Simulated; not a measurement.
**Run report: Si$_{5}$O$_{8}$, single-point calculation**

The run: single-point calculation of Si$_{5}$O$_{8}$ (slab, 13 atoms in the cell). Method and program: DFT PBE, scalar-relativistic, plane waves, PAW, spin-polarised.

The structure derives from an entry of the Crystallography Open Database. It belongs to a series of runs on one base structure; here: Si at a hollow O-O site, density for the difference. Figures and captions count atoms from 1; the log counts them from 0 in places.

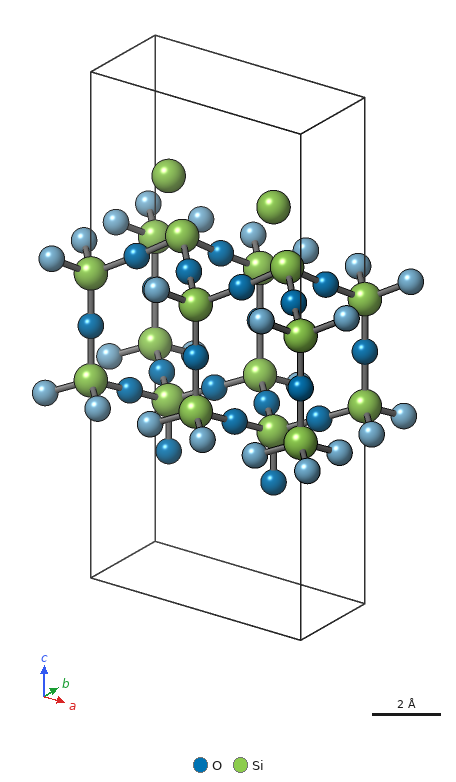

Fig. 1: The structure (ball-and-stick view of the 2 × 1 repeat of the cell, with the vacuum cut short, seen slightly off an axis; neighbours outside the cell are drawn fainter).

Input
```yaml
crystal:
  lattice:
    - [5.03460028, 0.0, 0.0]
    - [-2.51730014, 4.36009174, 0.0]
    - [0.0, 0.0, 24.6799423707]
  atoms:
    - { symbol: O, position: [0.3333333333, 0.6666666667, 0.3646685987], spin: -0.56 }
    - { symbol: Si, position: [0.3333333333, 0.6666666667, 0.4271292393] }
    - { symbol: O, position: [0.1666666667, 0.8333333334, 0.4479494595] }
    - { symbol: O, position: [0.6666666667, 0.8333333334, 0.4479494595] }
    - { symbol: O, position: [0.1666666667, 0.3333333333, 0.4479494595] }
    - { symbol: Si, position: [0.0, 0.0, 0.4687696797] }
    - { symbol: O, position: [0.0, 0.0, 0.5357480059] }
    - { symbol: Si, position: [0.0, 0.0, 0.6000577766] }
    - { symbol: O, position: [0.8324494018, 0.1675505982, 0.6267202341] }
    - { symbol: O, position: [0.3351011963, 0.1675505982, 0.6267202341] }
    - { symbol: O, position: [0.8324494018, 0.6648988037, 0.6267202341] }
    - { symbol: Si, position: [0.6666666667, 0.3333333333, 0.6565634205] }
    - { symbol: Si, position: [0.3333333333, 0.6666666667, 0.702560491], spin: 0.61 }
basis:
  ecutwfc: 420.0
  fft_grid_basis: typed
kpoints:
  mp_grid: { grid: [6, 6, 1] }
hamiltonian:
  xc: pbe
scf:
  occupations: { method: gaussian, width: 0.05 }
output:
  forces: true
  eigenvalues: true
  populations: true
  write_density: true
  volumetric_format: npy
  bader: true
efield:
  axis: 3
  dipole_correction: true
  ramp_width: 0.04
magnetization:
  spin_polarized: true
checkpoint:
  read: start.run
  write: ck
  compress: false
  write_wavefunctions: false
  write_every: 100000
```

Hardware: 2 threads of Intel Xeon (Granite Rapids), 128 GiB of memory available, shared host.

Launch command:
```bash
dft run input.yaml --threads 2 --pin off --max-ram 4423MiB --backend cpu --events-out ev --progress --plain --runs-dir out
```

Output
```
Warning: checkpoint.read: spin seed differs: saved e995cf5c1deb…, current b066ddd17c2c…; the loaded state replaces the seed-built initial guess (but the starting_ns of a DFT+U solve that opens without the state's occupation matrices), so the run may converge into the producing seed's basin, or, where the symmetry group that follows from this deck's starting moments and starting_ns does not hold the saved magnetisation, lose that magnetisation at its first build. Where atoms have moved since the state was saved, this difference can also decide whether moments are moved with them. A self-consistent run of this deck without the state starts from its starting moments and, under a DFT+U term, its starting_ns
Engine: dft, x86_64-unknown-linux-gnu
Pseudopotentials: kind: paw
Pseudopotential: O, paw, valence charge 6, recommended cutoff 420 eV (normal), O.paw
Pseudopotential: Si, paw, valence charge 4, recommended cutoff 420 eV (normal), Si.paw
Functional definition: PBE
  parameter kappa = 0.804
  parameter beta = 0.06672455060314922
  exchange = pbe_x(kappa = kappa, mu = beta*pi^2/3)
  correlation = pbe_c(beta = beta)
Crystal: 13 atoms, lattice volume = 541.757 Å³
Basis set: ecut = 420 eV, 10661 PW (Γ), exchange–correlation on 72×72×360 points (8 copies of the dense FFT grid, shifted against one another)
Bands: 48, of which v1, the nominal top of the filled ones, is band 34 counted from 1 (33 counted from 0)
Symmetry: 6 space group operations
k-points: 7 of 36 (time reversal used)
Non-local potential: O, projectors of the file, l = 0: 2, l = 1: 2, l = 2: 1
Non-local potential: Si, projectors of the file, l = 0: 2, l = 1: 2, l = 2: 2
PAW form: soft (Blöchl's): semilocal exchange-correlation on the pseudo side does not see the compensation charge
PAW one-centre angular grid: O, 110 points (default); XC on 64 Gauss nodes
PAW one-centre angular grid: Si, 110 points (default); XC on 64 Gauss nodes
Initial density: read from a saved state, or passed on in memory by an earlier SCF of this step, an earlier step, the calling program or the single point that the run made first
Stability of the state it starts from, as read at its close in the collinear treatment: not read negative (Ritz values of 1 − χ₀K, real part plus size of imaginary part, from 0.63 to 0.96, by its mixing steps under the symmetry group of the SCF that read it); its run was given moments
Starting moments: Σ|m| = 1.17 μB on 2 of 13 sites; this step starts from the density that it was given
Initial wavefunctions: pseudopotential atomic-orbital guess
Functional: x = pbe(κ = 0.804, μ = 0.2195149727645171), c = pbe(β = 0.06672455060314922)
iter 1 solved again at ethr=9.40e-7 eV; its pass at ethr=3.10e-3 eV (dr2=6.39e-4 eV) is discarded
SCF iter   1: F=—  HF=-7721.411694 eV  |F-HF|=—  |Δ(HF+E_count)|=         —  Δρ=4.58e-7 (↑4.23e-7 ↓4.58e-7)  dr2=4.43e-9  dr2_m=1.41e-10  M=0.000 μB ∫|m|=1.954 μB  β_m=0.30  ethr=9.40e-7  p=0.538 e·Å  D=1.80e-1 V/Å  ΔV_dip=-4.43 eV  dr2_dipole=4.45e-10  V_vac-E_F(+/−)=4.31/8.75 eV  ⟨swp⟩=6.8  Hψ=6736  notcnv=0  defer=2
efield: sawtooth ramp at fractional position 0.9800 (handed on by an earlier solve), width 0.0400; the density the first Hamiltonian is built on has a dipole p = 0.538 e·Å; the dipole correction subtracts the counter field D = 1.80e-1 V/Å, which shifts the + side's vacuum level by -4.43 eV against the − side's; the planar-averaged density in the ramp window peaks in size at 2.7e-6 e/Å³
eigensolver tolerance schedule: the retry pair's looser diagonalisation over-reported the residual by 144087.57 of it (diagonalisation noise at an unbounded share of the residual, at the tolerance the schedule requests for it); recorded, not acted on — ethr = c·dr2/N_el stays at c = 1.0e-1
preconditioner: auto → LDOS  [metal: Δε(μ)=0.017 eV  Ē_g=13.660 eV  σ=0.050 eV  W_gap=0.19  n_scr=80 (ndim 8)  ℏωp=13.1 eV  f_vac=0.621  D(μ)=15.88/eV (n_scr^D=108)]
spin=Collinear: LDOS preconditioning applied to the charge; magnetization (m = ρ↑ − ρ↓) channel mixes plain (no charge-response kernel on spin).
SCF iter   2: F=—  HF=-7721.411592 eV  |F-HF|=—  |Δ(HF+E_count)|=   1.02e-4  Δρ=3.78e-7 (↑3.78e-7 ↓2.07e-7)  dr2=4.40e-9  dr2_m=1.36e-10  M=0.000 μB ∫|m|=1.953 μB  β_m=0.30  ethr=6.52e-12  p=0.538 e·Å  D=1.80e-1 V/Å  ΔV_dip=-4.43 eV  dr2_dipole=1.40e-9  V_vac-E_F(+/−)=4.31/8.75 eV  ⟨swp⟩=19.4  Hψ=4112  notcnv=0
density mixer auto → msr1: a metal under ldos (density of states about μ 0.74 of a free-electron gas's, 80 screened modes)
iter 3 met the thresholds in force, and the SCF goes on: an eigenvalue changes by 1.30 meV, over its tolerance of 0.50 meV (output.eigenvalues, Limitations)
SCF iter   3: F=-7721.411592 eV  HF=-7721.411592 eV  |F-HF|=1.20e-8  |Δ(HF+E_count)|=   2.40e-9  Δρ=4.55e-7 (↑4.55e-7 ↓1.75e-7)  dr2=7.85e-9  dr2_m=2.11e-10  M=0.000 μB ∫|m|=1.953 μB  β_m=0.59  ethr=6.47e-12  p=0.538 e·Å  D=1.80e-1 V/Å  ΔV_dip=-4.43 eV  dr2_dipole=3.10e-9  V_vac-E_F(+/−)=4.31/8.75 eV  ⟨swp⟩=1.3  Hψ=1508  notcnv=0
SCF iter   4: F=-7721.411592 eV  HF=-7721.411592 eV  |F-HF|=1.09e-8  |Δ(HF+E_count)|=  5.38e-10  Δρ=4.71e-7 (↑4.71e-7 ↓1.65e-7)  dr2=8.31e-9  dr2_m=2.32e-10  M=0.000 μB ∫|m|=1.953 μB  ethr=6.47e-12  p=0.538 e·Å  D=1.80e-1 V/Å  ΔV_dip=-4.43 eV  dr2_dipole=3.33e-9  V_vac-E_F(+/−)=4.31/8.75 eV  ⟨swp⟩=1.3  Hψ=1448  notcnv=0
SCF 1 converged in 4 iterations: F = -7721.411592 eV  dr2 = 8.31e-9
  greatest PAW one-centre occupation: 0.884 electrons in one spin orbital (limit 2), on the O atom at site 0 (counted from 0), in its partial waves of l = 0
```

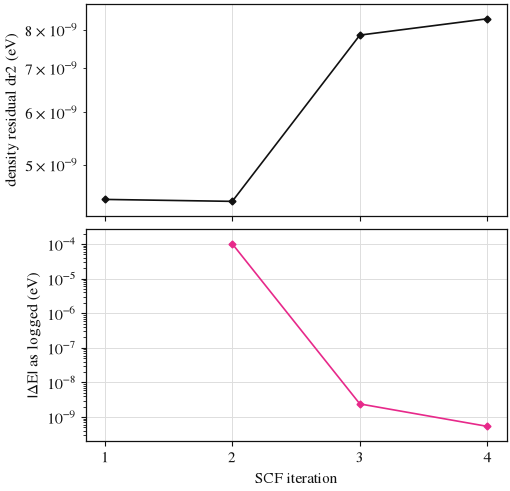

Fig. 2: Convergence of the self-consistent field: density residual dr2 and size of the energy change against the SCF iteration. The residual falls almost steadily, with no more than small rises.

```
SCF converged after 4 iterations
an eigenvalue changed by more than its tolerance at an iteration that met the thresholds in force, so the SCF went on 1 time: the last check found none over its tolerance
Magnetization: 0.0000 μB (34.0000 up, 34.0000 down)
Absolute magnetization: 1.9545 μB (∫|ρ↑−ρ↓|, with the PAW one-centre terms)
Spin contamination: 0.6585 ħ² per cell (⟨S²⟩ above its minimum at these occupations)
Per-site moments (μB) at R_I (Å): [(-0.5066182439967707, 0.6358790668085645), (0.0011323108628802203, 0.6358790668085645), (-0.027410167255217808, 0.6358791654942019), (-0.027410167255217784, 0.6358791654942019), (-0.027410167255217832, 0.6358791654942019), (5.9864755317044907e-5, 0.6358791654942019), (-0.005458173489861679, 0.6547040918339337), (-0.0004898181737531221, 0.6547040918339337), (0.010163280213303386, 0.6609959521285966), (0.010163280213303318, 0.6609959521285967), (0.010163280213303332, 0.6609959521285967), (-0.016256274699380173, 0.6692670522890134), (0.5555312242558123, 1.287221908691336)]
Free energy (F): -7721.411592 eV
Harris-Foulkes:  -7721.411592 eV  (|F-HF|=1.09e-8)
Internal energy: -7721.391741 eV  (E = F + TS)
E sigma→0 (E₀):  -7721.401666 eV
Entropy (-TS):   -0.019851 eV (-1.527 meV/atom)
Fermi energy:    -3.091627 eV
Dipole field:    D = 0.179594 V/Å  (p = 0.537694 e·Å, saw-weighted, corrected)
Work function:   Φ+ = 4.3132 eV   Φ− = 8.7456 eV
Levels:          The Fermi level and band energies are counted from a zero that moves with the ramp; work functions are not
--- Per-component energies (eV) ---
  E_band       = -770.043254
  E_kinetic    = 1652.261848
  E_local      = -37213.610807  (includes V_loc(G=0)·N_el)
  E_nonlocal   = 514.052312
  E_hartree    = 17793.258011
  E_xc         = -869.135328
  E_vxc        = -990.347546  (∫ρ·V_xc dr)
  E_paw        = -3838.203607  (= ΣΔE_a)
  E_vpaw       = -309.430024  (= ΣTr[D̂ρ^β])
  E_aug_tail   = 0.020671  (compensation charges beyond the density's cutoff)
  E_efield     = 0.048283  (sawtooth field / dipole correction)
  E_vefield    = -9.507831  (∫n·V_field dr)
  E_ewald      = 14239.916876
  E_smearing   = -0.019851  (= −TS)
  E_closure    = -0.000000  (closes the sum)
  Σ components = -7721.411592   (vs F -7721.411592, Δ=0.00e0)
--- Forces (eV/Å), atoms counted from 1 ---
  atom   1  O     -0.00000000    -0.00000000    -3.99435190
  atom   2  Si    -0.00000000    -0.00000000    -0.69135130
  atom   3  O     -0.52698388     0.30425428     0.89880629
  atom   4  O      0.52698388     0.30425428     0.89880629
  atom   5  O      0.00000000    -0.60850857     0.89880629
  atom   6  Si     0.00000000     0.00000000     1.96278013
  atom   7  O     -0.00000000     0.00000000    -0.01928383
  atom   8  Si     0.00000000    -0.00000000    -0.00199567
  atom   9  O     -0.00273517     0.00157915     0.01282760
  atom  10  O      0.00273517     0.00157915     0.01282760
  atom  11  O      0.00000000    -0.00315830     0.01282760
  atom  12  Si     0.00000000     0.00000000    -0.00527284
  atom  13  Si    -0.00000000     0.00000000     0.01457828
  max |Σ_I F_I| component: 4.53e-6 eV/Å
--- Band table (eV; the first three rows and the last of 14) ---
  k-point 0 ↑: bands = ["-24.6043", "-24.0625", "-22.6358", "-22.6021", "-22.6021", "-22.0488", "-22.0488", "-19.4571", "-14.9318", "-13.9082", "-11.1498", "-11.0485", "-11.0485", "-10.8389", "-10.4177", "-10.4177", "-8.2967", "-8.0162", "-8.0162", "-7.6153", "-7.1603", "-7.1603", "-6.8179", "-6.8179", "-5.8707", "-5.8707", "-5.3741", "-5.3741", "-5.1459", "-4.8501", "-4.3198", "-3.5257", "-3.1159", "-3.0737", "-3.0737", "-2.9431", "-2.9431", "0.8042", "1.6379", "2.1287", "2.1287", "2.5988", "3.3178", "3.6592", "4.6012", "4.7649", "4.7649", "4.7976"]
  k-point 1 ↑: bands = ["-24.5192", "-23.9801", "-22.8354", "-22.6068", "-22.5842", "-22.1663", "-22.0528", "-19.4356", "-14.6839", "-13.6877", "-11.3934", "-11.0042", "-10.9610", "-10.7835", "-10.4478", "-10.3401", "-8.3632", "-8.0070", "-7.9717", "-7.5954", "-7.2047", "-7.1413", "-6.9380", "-6.7969", "-6.1584", "-5.9355", "-5.5955", "-5.4473", "-5.3178", "-4.7986", "-4.5477", "-3.8487", "-3.3688", "-3.1012", "-3.0645", "-2.9641", "-2.1342", "0.9871", "1.8444", "1.9042", "2.4586", "2.8631", "3.5236", "4.0594", "4.4789", "4.8521", "4.8991", "5.0660"]
  k-point 2 ↑: bands = ["-24.2914", "-23.7627", "-23.1925", "-22.7594", "-22.6163", "-22.3261", "-22.0607", "-19.3987", "-14.0885", "-13.1674", "-11.8448", "-11.1996", "-10.7758", "-10.6693", "-10.4194", "-10.1761", "-8.4943", "-8.0044", "-7.8140", "-7.5597", "-7.3480", "-7.1443", "-7.1144", "-6.7177", "-6.6684", "-6.2520", "-5.9957", "-5.7268", "-5.4694", "-4.9467", "-4.7372", "-4.3407", "-3.1705", "-3.0839", "-3.0540", "-3.0019", "-1.5439", "1.4862", "2.1424", "2.3916", "3.2060", "3.2632", "3.6243", "4.0498", "4.5434", "4.8918", "4.9638", "5.0818"]
  k-point 6 ↓: bands = ["-23.9133", "-23.6712", "-23.3703", "-23.2542", "-22.6159", "-22.3874", "-22.1259", "-20.3896", "-13.2076", "-12.8737", "-12.1007", "-11.9089", "-10.6732", "-10.4434", "-10.0292", "-9.8556", "-8.3916", "-7.9007", "-7.7643", "-7.7054", "-7.5292", "-7.1186", "-6.9939", "-6.8197", "-6.7606", "-6.5097", "-6.1113", "-6.0297", "-5.8101", "-5.7474", "-5.0368", "-4.3544", "-4.3504", "-4.1988", "-2.8221", "-1.8812", "-0.4472", "2.6095", "2.8236", "3.0607", "3.6475", "3.7393", "3.8605", "4.0967", "4.2299", "4.6206", "5.2785", "5.4226"]
--- Löwdin populations: 13 sites ---
  site symbol       q [e]    m [muB]
     0      O      6.5061    -0.7731
     1     Si      2.1337     0.0116
     2      O      6.8063    -0.0357
     3      O      6.8063    -0.0357
     4      O      6.8063    -0.0357
     5     Si      2.1350     0.0022
     6      O      6.7944    -0.0064
     7     Si      2.2256    -0.0052
     8      O      6.7803     0.0124
     9      O      6.7803     0.0124
    10      O      6.7803     0.0124
    11     Si      2.8054    -0.0955
    12     Si      3.7485     0.9353
  spilling = 0.013113 (of n_electrons = 68.000000)
--- Bader charges: 13 sites ---
  site symbol  charge [e]  shift [e]    m [muB]
     0      O     -0.9852     0.0028    -0.7660
     1     Si      3.3350     0.0108     0.0010
     2      O     -1.6533     0.0055    -0.0342
     3      O     -1.6533     0.0055    -0.0342
     4      O     -1.6533     0.0055    -0.0342
     5     Si      3.3434     0.0107     0.0001
     6      O     -1.6574     0.0048    -0.0065
     7     Si      3.3143     0.0103    -0.0004
     8      O     -1.6597     0.0050     0.0249
     9      O     -1.6597     0.0050     0.0249
    10      O     -1.6597     0.0050     0.0249
    11     Si      2.2438     0.0074    -0.0603
    12     Si      0.3453     0.0000     0.8599
  estimated error of the sums over rays = 6.5e-4 e
```

File populations.tsv
```
# site	symbol	l	j	q_up	q_dn
# orbitals = lowdin
# n_electrons = 68.000000
# spilling = 0.013113
0	O	0_2S	-	0.880657	0.888068
0	O	1_2P	-	1.985870	2.751524
1	Si	0_3S	-	0.323205	0.319115
1	Si	1_3P	-	0.749448	0.741918
2	O	0_2S	-	0.781633	0.782659
2	O	1_2P	-	2.603661	2.638305
3	O	0_2S	-	0.781633	0.782659
3	O	1_2P	-	2.603661	2.638305
4	O	0_2S	-	0.781633	0.782659
4	O	1_2P	-	2.603661	2.638305
5	Si	0_3S	-	0.325156	0.324472
5	Si	1_3P	-	0.743442	0.741949
6	O	0_2S	-	0.795052	0.794701
6	O	1_2P	-	2.598954	2.605708
7	Si	0_3S	-	0.338290	0.340059
7	Si	1_3P	-	0.771915	0.775324
8	O	0_2S	-	0.800812	0.798863
8	O	1_2P	-	2.595532	2.585064
9	O	0_2S	-	0.800812	0.798863
9	O	1_2P	-	2.595532	2.585064
10	O	0_2S	-	0.800812	0.798863
10	O	1_2P	-	2.595532	2.585064
11	Si	0_3S	-	0.460320	0.514472
11	Si	1_3P	-	0.894611	0.935976
12	Si	0_3S	-	0.950427	0.948704
12	Si	1_3P	-	1.391475	0.457893
```

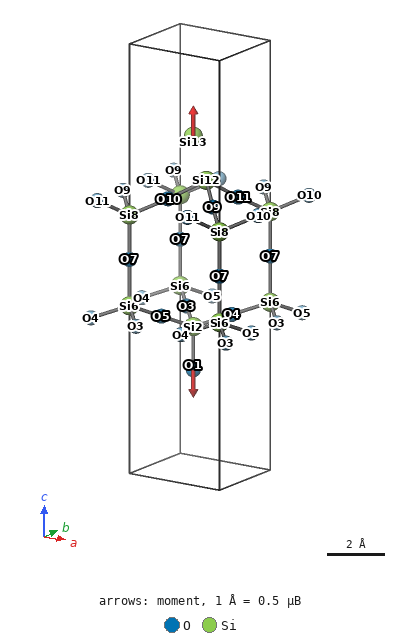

Fig. 3: Magnetic moments of the sites as red arrows (ball-and-stick view of the cell of the calculation, with the vacuum cut short, seen slightly off an axis; neighbours outside the cell are drawn fainter; atoms are numbered from 1 in the order of the input); small moments hardly show. The run is collinear, so the axis drawn is arbitrary. Site moments: Si13 (0.56 μB); O1 (−0.51 μB). They are counted near the atoms and needn't add up to the moment of the cell.

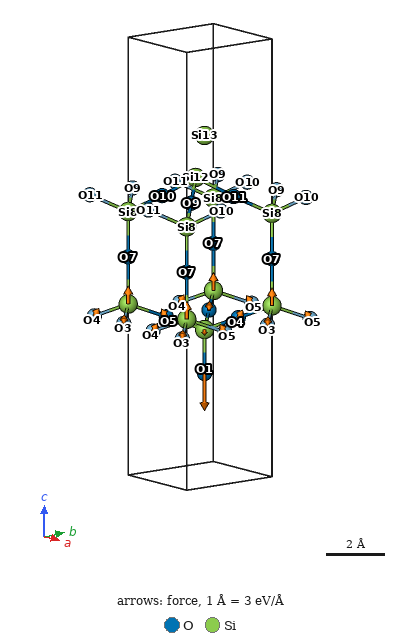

Fig. 4: Forces on the atoms as orange arrows (ball-and-stick view of the cell of the calculation, with the vacuum cut short, seen slightly off an axis; neighbours outside the cell are drawn fainter; atoms are numbered from 1 in the order of the input); the smallest are left out. The largest act on O1 (3.99 eV/Å); Si6 (1.96 eV/Å). The geometry is not a stationary point of this energy.

Results in brief

```csv
quantity,value
outcome,converged
electrons treated,68
free energy,−7721.4116 eV
"work function, top face",4.31 eV
"work function, bottom face",8.75 eV
Fermi energy,−3.092 eV
gap on the k-point mesh,none (metallic)
net moment of the cell,0.00 μB
integrated absolute moment,1.95 μB
work function (upper face),4.31 eV
largest force (length of the vector),3.994 eV/Å
wall time,52 s (CPU time 1.7 min)
peak memory,0.89 GiB
```

Notes

Notes on the run: the state was not tested for a lower one.
